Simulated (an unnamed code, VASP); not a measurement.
# Cross-check of FeSe2 (Ferroselite) between VASP and the unnamed code, part 2 of 2

Wanted: the spread between two codes on one cell, functional and k mesh.

VASP 6.6.1 and the unnamed code.

So far. Step 2 (VASP: single point, PBEsol): The run ends at a pressure of -5.37 GPa, with forces up to 0.40 eV/Å.

The database entry behind the starting cell differs from later determinations by our own check (old inner coordinates), so it need not match the best structure at ambient conditions.

## Step 3: unnamed code: single point, PBEsol

Level of this step: the unnamed code beside VASP: Kohn-Sham DFT, plane waves, PBEsol (unnamed code).

The unnamed code runs on its default PAW (the set named soft_2) files.

The same cell, functional, mesh and smearing now go to the unnamed code, which takes its cutoff from its data sets.

input.yaml reads:

```yaml
crystal:
  lattice:
    - [4.8002, 0.0, 0.0]
    - [0.0, 11.5646, 0.0]
    - [0.0, 0.0, 3.5834]
  atoms:
    - { symbol: Fe, position: [0.5, 0.25, 0.5], spin: 3.0 }
    - { symbol: Fe, position: [0.5, 0.75, 0.5], spin: -3.0 }
    - { symbol: Fe, position: [0.0, 0.0, 0.0], spin: 3.0 }
    - { symbol: Fe, position: [0.0, 0.5, 0.0], spin: -3.0 }
    - { symbol: Se, position: [0.2873, 0.43505, 0.5] }
    - { symbol: Se, position: [0.2873, 0.93505, 0.5] }
    - { symbol: Se, position: [0.7127, 0.06495, 0.5] }
    - { symbol: Se, position: [0.7127, 0.56495, 0.5] }
    - { symbol: Se, position: [0.7873, 0.31495, 0.0] }
    - { symbol: Se, position: [0.7873, 0.81495, 0.0] }
    - { symbol: Se, position: [0.2127, 0.18505, 0.0] }
    - { symbol: Se, position: [0.2127, 0.68505, 0.0] }
hamiltonian:
  xc: pbesol
  pseudopotentials: { kind: paw }
magnetization:
  spin_polarized: true
kpoints:
  mp_grid: { grid: [3, 2, 4] }
scf:
  occupations: { method: gaussian, width: 0.05 }
  n_extra_bands: 15
output:
  forces: true
  stress: true
  eigenvalues: true
  write_density: true
  write_potential: true
  elf: true
  volumetric_format: npy
```

Run with:

```sh
dft run input.yaml --threads 4 --pin off --max-ram 9216MiB --backend cpu --events-out ev --progress --plain --runs-dir out
```

Numbers of over 12 decimals in the logs are rounded to 6 here.

Log:

```text
scf.n_extra_bands = 15 over 96 filled bands (N_el = 192.0): the run solves 111 bands
Engine: dft, aarch64-unknown-linux-gnu
Pseudopotentials: kind: paw
Pseudopotential: Fe, paw, valence charge 16, recommended cutoff 420 eV (normal), Fe.paw
Pseudopotential: Se, paw, valence charge 16, recommended cutoff 420 eV (normal), Se.paw
Functional definition: PBEsol
  exchange = pbesol_x
  correlation = pbesol_c
Crystal: 12 atoms, lattice volume = 198.923 Å³
Basis set: ecut = 420 eV, 3829 PW (Γ), exchange–correlation on 72×160×48 points (8 copies of the dense FFT grid, shifted against one another)
Bands: 111, of which v1, the nominal top of the filled ones, is band 96 counted from 1 (95 counted from 0)
Symmetry: 4 space group operations
Space group: Pmn21 (ITA 31), of the structure as read, at distance tolerance 5.8e-5 Å
Magnetic group: BNS 31.129 (UNI 227), of the structure as read, at distance tolerance 5.8e-5 Å
k-points: 12 of 24 (time reversal used)
Non-local potential: Fe, projectors of the file, l = 0: 3, l = 1: 2, l = 2: 3, l = 3: 1
Non-local potential: Se, projectors of the file, l = 0: 2, l = 1: 2, l = 2: 3, l = 3: 1
PAW form: soft (Blöchl's): semilocal exchange-correlation on the pseudo side does not see the compensation charge
PAW frozen core: Fe, regenerated for the run's functional, and the local potential with it (the file was generated under x = pbe(κ = 0.804, μ = 0.219515), c = pbe(β = 0.066725))
PAW frozen core: Se, regenerated for the run's functional, and the local potential with it (the file was generated under x = pbe(κ = 0.804, μ = 0.219515), c = pbe(β = 0.066725))
PAW one-centre angular grid: Fe, 590 points (default); XC on 64 Gauss nodes
PAW one-centre angular grid: Se, 590 points (default); XC on 64 Gauss nodes
Initial density: superposition of atomic densities (chi_scale 0.1, normalization cell, long waves kept (reshape's long-wave potential 0.00 eV rms))
Starting moments: Σ|m| = 12 μB on 4 of 12 sites
Starting magnetic order: antiferromagnet; a translation exchanges its spin sublattices: spin-degenerate at every k-point
Initial wavefunctions: pseudopotential atomic-orbital guess
Functional: x = pbesol(κ = 0.804, μ = 0.123457), c = pbesol(β = 0.046)
SCF iter   1: F=—  HF=-61190.862214 eV  |F-HF|=—  |Δ(HF+E_count)|=         —  Δρ=1.40e-1 (↑1.40e-1 ↓1.40e-1)  dr2=2.45e1  dr2_m=3.19e1  M=0.000 μB ∫|m|=2.470 μB  β_m=0.30  ethr=3.10e-3  ⟨swp⟩=5.6  Hψ=4188  notcnv=0  defer=14
Mixer restart at iter 1: flushing history
preconditioner: auto → Resta (q_TF=auto, 2.712 Å⁻¹)  ε∞=10.5  [insulator: Δε(μ)=0.070 eV  Ē_g=7.650 eV  σ=0.050 eV  W_gap=0.68  n_scr=66 (ndim 8)  ℏωp=23.5 eV  f_vac=0.000  D(μ)=2.47/eV (n_scr^D=10)  ε∞_Penn≈10.5]
spin=Collinear: Resta preconditioning applied to the charge; magnetization (m = ρ↑ − ρ↓) channel mixes plain (no charge-response kernel on spin).
SCF iter   2: F=—  HF=-61194.969456 eV  |F-HF|=—  |Δ(HF+E_count)|=    4.11e0  Δρ=1.05e-1 (↑1.05e-1 ↓1.05e-1)  dr2=9.19e0  dr2_m=1.86e1  M=0.000 μB ∫|m|=1.844 μB  β_m=0.65  ethr=3.10e-3  ⟨swp⟩=3.0  Hψ=2022  notcnv=0  defer=102
SCF iter   3: F=—  HF=-61196.907092 eV  |F-HF|=—  |Δ(HF+E_count)|=    1.94e0  Δρ=4.99e-2 (↑4.99e-2 ↓4.99e-2)  dr2=1.74e1  dr2_m=2.77e-1  M=0.000 μB ∫|m|=0.526 μB  β_m=0.53  ethr=3.10e-3  ⟨swp⟩=3.0  Hψ=2734  notcnv=0  defer=102
SCF iter   4: F=—  HF=-61194.055590 eV  |F-HF|=—  |Δ(HF+E_count)|=    2.85e0  Δρ=9.23e-3 (↑9.23e-3 ↓9.23e-3)  dr2=2.98e-1  dr2_m=1.93e-2  M=0.000 μB ∫|m|=0.114 μB  β_m=0.76  ethr=3.10e-3  ⟨swp⟩=3.2  Hψ=2763  notcnv=0  defer=103
SCF iter   5: F=—  HF=-61194.375244 eV  |F-HF|=—  |Δ(HF+E_count)|=   3.20e-1  Δρ=5.46e-3 (↑5.46e-3 ↓5.46e-3)  dr2=1.69e-1  dr2_m=2.67e-3  M=0.000 μB ∫|m|=0.078 μB  β_m=0.88  ethr=1.55e-4  ⟨swp⟩=3.0  Hψ=1877  notcnv=0  defer=107
SCF iter   6: F=—  HF=-61194.423398 eV  |F-HF|=—  |Δ(HF+E_count)|=   4.82e-2  Δρ=2.48e-3 (↑2.48e-3 ↓2.48e-3)  dr2=4.42e-2  dr2_m=2.69e-4  M=0.000 μB ∫|m|=0.022 μB  β_m=0.85  ethr=8.79e-5  ⟨swp⟩=2.6  Hψ=2134  notcnv=0  defer=107
SCF iter   7: F=—  HF=-61194.421542 eV  |F-HF|=—  |Δ(HF+E_count)|=   1.86e-3  Δρ=3.04e-4 (↑3.04e-4 ↓3.04e-4)  dr2=9.03e-4  dr2_m=1.51e-5  M=0.000 μB ∫|m|=0.007 μB  β_m=0.82  ethr=2.30e-5  ⟨swp⟩=3.0  Hψ=2558  notcnv=0  defer=107
SCF iter   8: F=—  HF=-61194.421455 eV  |F-HF|=—  |Δ(HF+E_count)|=   8.69e-5  Δρ=2.73e-4 (↑2.73e-4 ↓2.73e-4)  dr2=5.69e-4  dr2_m=2.13e-6  M=0.000 μB ∫|m|=0.003 μB  β_m=0.91  ethr=4.70e-7  ⟨swp⟩=2.0  Hψ=2326  notcnv=0  defer=107
SCF iter   9: F=—  HF=-61194.421447 eV  |F-HF|=—  |Δ(HF+E_count)|=   8.30e-6  Δρ=6.43e-5 (↑6.43e-5 ↓6.43e-5)  dr2=3.32e-5  dr2_m=1.97e-7  M=0.000 μB ∫|m|=0.000 μB  β_m=0.94  ethr=2.96e-7  ⟨swp⟩=2.0  Hψ=1475  notcnv=0  defer=107
SCF iter  10: F=—  HF=-61194.421443 eV  |F-HF|=—  |Δ(HF+E_count)|=   3.50e-6  Δρ=1.80e-5 (↑1.80e-5 ↓1.80e-5)  dr2=2.51e-6  dr2_m=1.20e-7  M=0.000 μB ∫|m|=0.000 μB  β_m=0.97  ethr=1.73e-8  ⟨swp⟩=2.0  Hψ=1634  notcnv=0  defer=107
SCF iter  11: F=—  HF=-61194.421444 eV  |F-HF|=—  |Δ(HF+E_count)|=   2.47e-7  Δρ=5.47e-6 (↑5.47e-6 ↓5.47e-6)  dr2=3.14e-7  dr2_m=7.99e-10  M=0.000 μB ∫|m|=0.000 μB  β_m=0.80  ethr=1.31e-9  ⟨swp⟩=2.0  Hψ=2292  notcnv=0  defer=107
SCF iter  12: F=—  HF=-61194.421444 eV  |F-HF|=—  |Δ(HF+E_count)|=   1.02e-7  Δρ=3.59e-6 (↑3.59e-6 ↓3.59e-6)  dr2=1.12e-7  dr2_m=5.82e-10  M=0.000 μB ∫|m|=0.000 μB  β_m=0.81  ethr=1.63e-10  ⟨swp⟩=2.1  Hψ=2204  notcnv=0  defer=107
SCF iter  13: F=—  HF=-61194.421443 eV  |F-HF|=—  |Δ(HF+E_count)|=   6.85e-9  Δρ=8.35e-7 (↑8.35e-7 ↓8.35e-7)  dr2=6.48e-9  dr2_m=3.34e-11  M=0.000 μB ∫|m|=0.000 μB  β_m=0.90  ethr=5.81e-11  ⟨swp⟩=2.0  Hψ=1687  notcnv=0  defer=107
SCF iter  14: F=-61194.421443 eV  HF=-61194.421443 eV  |F-HF|=9.82e-10  |Δ(HF+E_count)|=  8.29e-10  Δρ=3.70e-7 (↑3.70e-7 ↓3.70e-7)  dr2=1.10e-9  dr2_m=3.12e-12  M=0.000 μB ∫|m|=0.000 μB  ethr=3.38e-12  ⟨swp⟩=12.1  Hψ=8615  notcnv=0
SCF 1 converged in 14 iterations: F = -61194.421443 eV  dr2 = 1.10e-9
  greatest PAW one-centre occupation: 1.000 electrons in one spin orbital (limit 2), on the Fe atom at site 3 (counted from 0), in its partial waves of l = 1
WARN: the starting moments were not kept: the SCF closed with an absolute magnetisation of 4.7e-6 μB, where they sum to 12 μB in size (4 sites). That is at most 0.1 of that sum. Measured as dr2_m measures the in/out step, that magnetisation stands 4.8e-12 eV from none, at or under the dr2_threshold of 1.0e-7 eV: it is no larger than a step whose dr2_m would equal this threshold. The system may hold no moment; this SC [...]
SCF converged after 14 iterations
Magnetization: 0.0000 μB (96.0000 up, 96.0000 down)
Absolute magnetization: 0.0000 μB (∫|ρ↑−ρ↓|, with the PAW one-centre terms)
Spin contamination: 0.0000 ħ² per cell (⟨S²⟩ above its minimum at these occupations)
Per-site moments (μB) at R_I (Å): [(7.95738242401115e-7, 0.978084), (-7.957382424011149e-7, 0.978084), (7.95738242729049e-7, 0.978084), (-7.95738242729049e-7, 0.978084), (6.173106231039023e-8, 0.978084), (-6.173106231039019e-8, 0.978084), (-9.804367373779199e-8, 0.978084), (9.80436737377921e-8, 0.978084), (-6.173106213214726e-8, 0.978084), (6.173106213214741e-8, 0.978084), (-9.804367369689028e-8, 0.978084), (9.804367369689034e-8, 0.978084)]
Free energy (F): -61194.421443 eV
Harris-Foulkes:  -61194.421443 eV  (|F-HF|=9.82e-10)
Internal energy: -61194.421440 eV  (E = F + TS)
E sigma→0 (E₀):  -61194.421442 eV
Entropy (-TS):   -0.000004 eV (-0.000 meV/atom)
Fermi energy:    13.634640 eV
--- Per-component energies (eV) ---
  E_band       = -3647.489844
  E_kinetic    = 2371.480787
  E_local      = -26745.745653  (includes V_loc(G=0)·N_el)
  E_nonlocal   = -3859.395171
  E_hartree    = 12721.408957
  E_xc         = -1301.474258
  E_vxc        = -1399.646861  (∫ρ·V_xc dr)
  E_paw        = -20287.265997  (= ΣΔE_a)
  E_vpaw       = 542.996450  (= ΣTr[D̂ρ^β])
  E_aug_tail   = -0.001173  (compensation charges beyond the density's cutoff)
  E_ewald      = -24102.213342
  E_core_change = 8.784410  (= ΣΔE_core)
  E_smearing   = -0.000004  (= −TS)
  E_closure    = -0.000000  (closes the sum)
  Σ components = -61194.421443   (vs F -61194.421443, Δ=0.00e0)
--- Forces (eV/Å), atoms counted from 1 ---
  atom   1  Fe     0.00000000     0.00000006     0.00000000
  atom   2  Fe     0.00000000     0.00000006     0.00000000
  atom   3  Fe     0.00000000    -0.00000006     0.00000000
  atom   4  Fe     0.00000000    -0.00000006     0.00000000
  atom   5  Se    -0.38220421    -0.16701357     0.00000000
  atom   6  Se    -0.38220421    -0.16701357     0.00000000
  atom   7  Se     0.38220423     0.16701360     0.00000000
  atom   8  Se     0.38220423     0.16701360     0.00000000
  atom   9  Se    -0.38220421     0.16701357     0.00000000
  atom  10  Se    -0.38220421     0.16701357     0.00000000
  atom  11  Se     0.38220423    -0.16701360     0.00000000
  atom  12  Se     0.38220423    -0.16701360     0.00000000
  max |Σ_I F_I| component: 9.80e-8 eV/Å
--- Stress (GPa, compression-positive) ---
       -5.433322       0.000000       0.000000
        0.000000      -5.902203       0.000000
        0.000000       0.000000      -5.431980
  P = ⅓ Tr σ = -5.5892 GPa (-55.892 kbar)
--- Band table (eV; the first three rows and the last of 24) ---
  k-point 0 ↑: bands = [... 92 lower, 12.6764, 13.0012, 13.1092, 13.1092, 14.1866, 14.1866, 14.3051, 14.6415, ... 11 higher]
  k-point 1 ↑: bands = [... 92 lower, 13.2426, 13.3245, 13.3245, 13.3333, 14.3138, 14.3138, 14.5200, 14.5890, ... 11 higher]
  k-point 2 ↑: bands = [... 92 lower, 12.9706, 12.9706, 12.9913, 12.9913, 13.7680, 13.7680, 14.4429, 14.4429, ... 11 higher]
  k-point 11 ↓: bands = [... 92 lower, 13.0050, 13.0050, 13.0074, 13.0074, 14.0567, 14.0567, 14.6477, 14.6477, ... 11 higher]
```

Run time: 54 s. Hardware: 4 threads of Arm Neoverse V1, shared host; peak memory 1 GiB; 3.5 min of CPU time.

The run ends at a pressure of -5.59 GPa, with forces up to 0.42 eV/Å.

## Step 4: Differences

Known differences besides the PAW data sets themselves: the data sets hold 192 valence electrons in the unnamed code (default PAW (the set named soft_2) files) and 80 in VASP; the cutoff is 420 eV in the unnamed code and 350 eV in VASP; the unnamed code makes its cores anew for this functional, VASP keeps those of its PBE data sets. Total energies have different zeros and are not compared.

Both answers:

```
              quantity  unnamed  VASP  difference
        pressure (GPa)   -5.59  -5.37       -0.22
gap on the k mesh (eV)   0.267  0.245      +0.021
```

Forces on 10 of the 12 atoms, picked by the larger force of the two programs (eV/Å; atoms numbered as in POSCAR):

```
atom        unnamed x, y, z           VASP x, y, z
 Fe3    0.000, 0.000, 0.000    0.000, 0.000, 0.000
 Fe4    0.000, 0.000, 0.000    0.000, 0.000, 0.000
 Se5  -0.382, -0.167, 0.000  -0.367, -0.164, 0.000
 Se6  -0.382, -0.167, 0.000  -0.367, -0.164, 0.000
 Se7    0.382, 0.167, 0.000    0.367, 0.165, 0.000
 Se8    0.382, 0.167, 0.000    0.367, 0.164, 0.000
 Se9   -0.382, 0.167, 0.000   -0.367, 0.164, 0.000
Se10   -0.382, 0.167, 0.000   -0.367, 0.164, 0.000
Se11   0.382, -0.167, 0.000   0.367, -0.164, 0.000
Se12   0.382, -0.167, 0.000   0.367, -0.164, 0.000
```

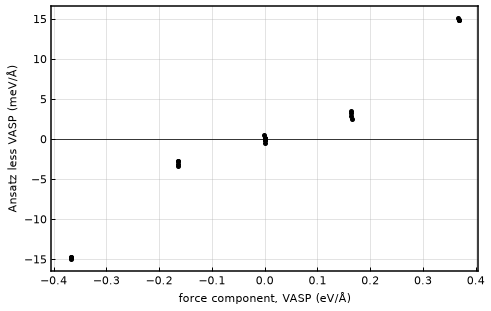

Difference of the force components against their size.

The forces differ by 7.2 meV/Å r.m.s., which is 3.8 % of the r.m.s. force of 0.19 eV/Å (both taken over all components).

## Step 5: Outcome

```
r.m.s. force difference (single point, PBEsol) : 7.2 meV/Å
```

The r.m.s. force difference is 7.2 meV/Å (single point, PBEsol), within the 12 meV/Å picked in this series as the mark of a large difference. How closely two codes agree says nothing of how well the functional describes the real material.

[Lines on the potential files, build, host, timing and source positions are cut from VASP's logs without a mark.]

[Logs are printed without paths, hosts, clocks, repeated set-up lines and the standing remarks that a program may print on its own settings, such as how far it seeks lower states.]

[Hosts, paths, dates, database ids (printed as entryN), source tags and the programs' standing remarks are cut or masked in the printed files.]
